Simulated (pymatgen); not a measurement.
# CaCr₂O₄: X-ray and neutron lines compared

CaCr₂O₄ in the orthorhombic space group Cmcm, with a = 3.046 Å, b = 9.850 Å and c = 10.097 Å (computed by DFT). Both patterns were computed from this one structure by kinematic theory, for X-rays of 1.2398 Å and neutrons of 2.0775 Å (nuclear scattering alone). The axis d doesn’t depend on the wavelength, so lines of the same planes stand at the same place.

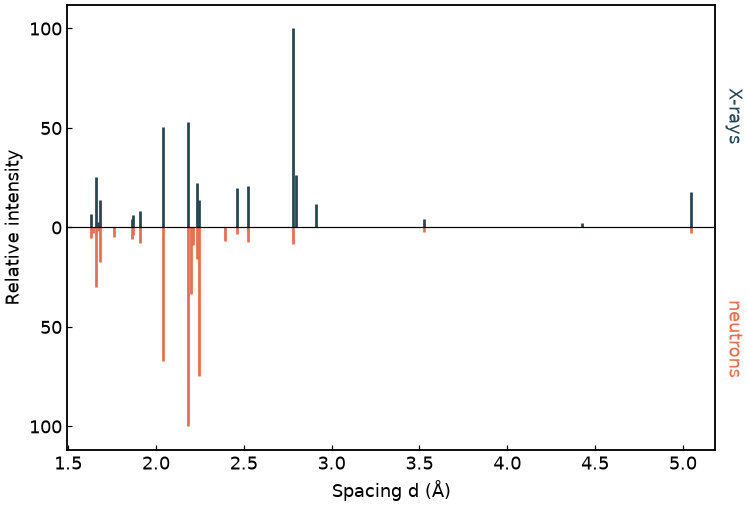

In the range that both cover, (023) (d = 2.779 Å) is the strongest line with X-rays and (131) (d = 2.180 Å) with neutrons. (024) goes from 14 % with X-rays to 75 % with neutrons. (023) goes from 100 % with X-rays to 8 % with neutrons. X-rays scatter from electrons, so Cr with 24 of them outweighs O with 8, and the atoms' scattering falls off towards small d. Neutrons scatter from nuclei, without such a fall-off, and with scattering lengths that have nothing to do with the number of electrons: 3.6 fm for Cr, 4.7 fm for Ca and 5.8 fm for O. The X-ray pattern was computed with B factors of 0.3 to 0.6 Å², the neutron pattern with the atoms at rest. Both patterns are scaled to their strongest line in the range shown, and some weak lines are left out. Whether CaCr₂O₄ takes this structure at room conditions isn't tested here.

What the underlying runs cost (pymatgen, CaCr2O4), all on 1 thread of Arm Neoverse V1, shared host:

| run | wall time |
| --- | --- |
| X-ray powder pattern | 1.5 s |
| neutron powder pattern | 1.8 s |
